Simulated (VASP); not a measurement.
# The band structure of Pt

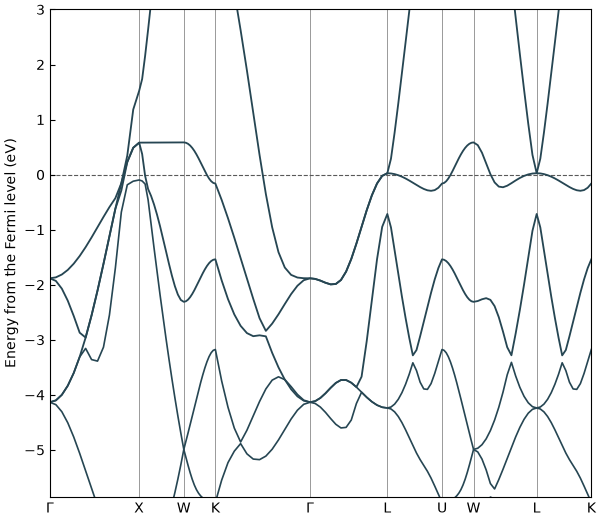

Pt, cubic, space group Fm3̄m (No. 225), a = 3.897 Å. These bands were computed with SCAN in VASP (12 × 12 × 12 k-points). Zero is the Fermi level.

Three bands cross the Fermi level on these lines, so there is no gap. The lowest of them runs from −4.13 eV at Γ to 0.58 eV at X. Another, higher up, runs from −2.96 eV between Γ and X (about 40 % of the way from Γ) to 0.59 eV at W. The run leaves out spin–orbit coupling, which for Pt splits and shifts bands noticeably.

Measured cost: 51 s on 2 MPI ranks of Intel Xeon Platinum 8259CL at 2.50GHz (Skylake/Cascade Lake), shared host (VASP, SCF and bands, SCAN, Pt, 1 atom, k-mesh 12×12×12, cutoff 400 eV).
